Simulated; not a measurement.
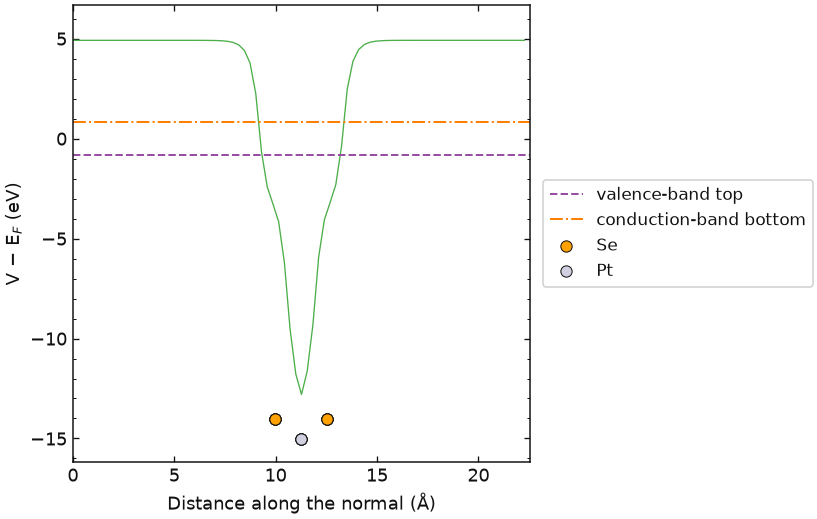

Plane-averaged electrostatic potential energy of an electron across the slab; circles at the bottom mark the heights of the atoms.

Structure: a (001) slab cut from PtSe$_{2}$ (P-3m1), ended by Se planes, 12 atoms in the cell, the slab at its places in the relaxed adsorbed structure.

Method: DFT PBE+D3(BJ), scalar-relativistic, plane waves, PAW, no spin polarisation, 3×3×1 k mesh, Gaussian smearing of 0.1 eV.

What are the ionisation potential and the electron affinity of the slab?

Answer. From the vacuum level at the right face the ionisation potential is 5.73 eV and the electron affinity 4.09 eV; the left face gives the same. The slab's gap, their difference before rounding, is 1.64 eV. The two vacuum levels agree, so the slab has no net dipole along its normal.

How thick are slab and vacuum?

Answer. The outermost atoms are 2.6 Å apart, which leaves 20.0 Å of vacuum in a cell 22.5 Å high.

Spin-orbit coupling is left out, which matters for Pt.

The PBE+D3(BJ) single point behind this (12 atoms in its input) took 18 s of wall time on 4 threads of Intel Xeon Platinum 8259CL (Skylake/Cascade Lake), with a peak memory of 2.8 GiB. The host was shared with other jobs. The program was a development build.
